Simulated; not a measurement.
# Al on the Li site in LiF: how the atoms around it move

Al on the Li site in LiF, a crystal with space group Fm3̄m: charge state +2, in a supercell of 54 atoms. The atoms were relaxed with PBEsol.

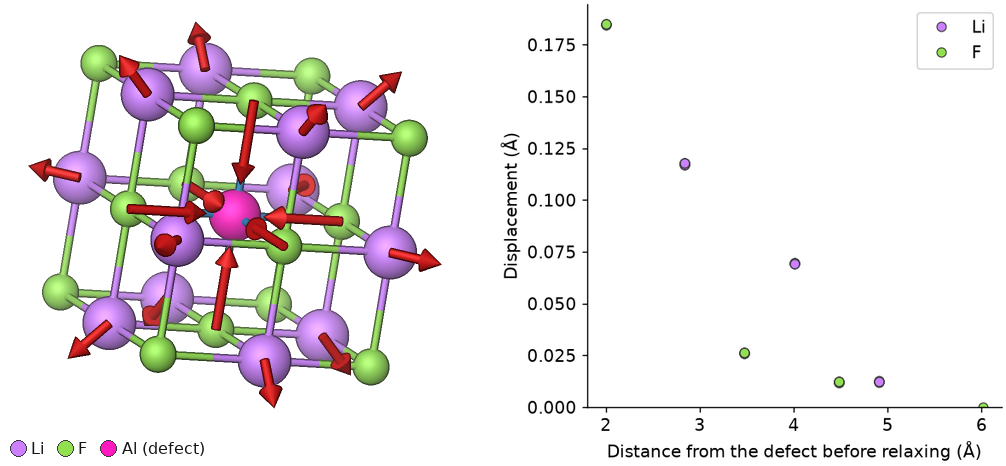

Left: the surroundings of the defect before relaxing, with arrows 8 times as long as the displacements. Right: how far each other atom moves.

The nearest neighbours of the Al atom are six F. Their distance from it shrinks from 2.00 to 1.82 Å on average. The largest displacement of another atom is 0.19 Å; beyond 4.2 Å, half the shortest distance between a defect and its periodic image, no atom moves by more than 0.02 Å.

Measured cost: 19 s on 4 threads of Arm Neoverse V1, shared host (relaxation of atoms, PBEsol, Li26AlF27, 54 atoms, charge +2, k-mesh 1×1×1, cutoff 420 eV).
